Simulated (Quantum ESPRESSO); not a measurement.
# Electron bands of AlN

AlN (space group F4̄3m, No. 216); a = 4.368 Å. The plot shows bands calculated in Quantum ESPRESSO with the PBE functional (a plane-wave cutoff of 980 eV). Dots are the computed points. Zero is the top of the valence band.

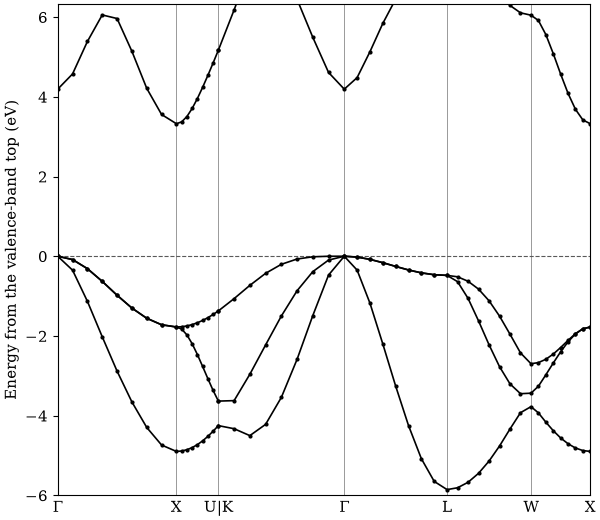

## Read from the plot

1. Where on the path does the valence band peak?
2. Where is the bottom of the conduction band?
3. Is the gap on this path direct, and how large is it?

## Answers

1. At Γ.
2. At X.
3. Indirect, 3.32 eV; the smallest vertical gap is 4.19 eV.

PBE as a rule gives too small a gap, so the measured one is probably larger. AlN normally takes another structure (P6₃mc).

Measured cost of this study's runs, whether or not they are used above (Quantum ESPRESSO's pw.x, PBE, AlN, 2 atoms, cutoff 72 Ry), all on 8 MPI ranks of Arm Neoverse V2, shared host:

| run | k-mesh | wall time |
| --- | --- | --- |
| SCF | 8×8×8 | 1.6 s |
| bands at fixed density | – | 1.2 s |

Each time is that of one step. Some steps read the files of earlier runs, which need not all be listed here.

[This study's Quantum ESPRESSO runs used version 7.5.]
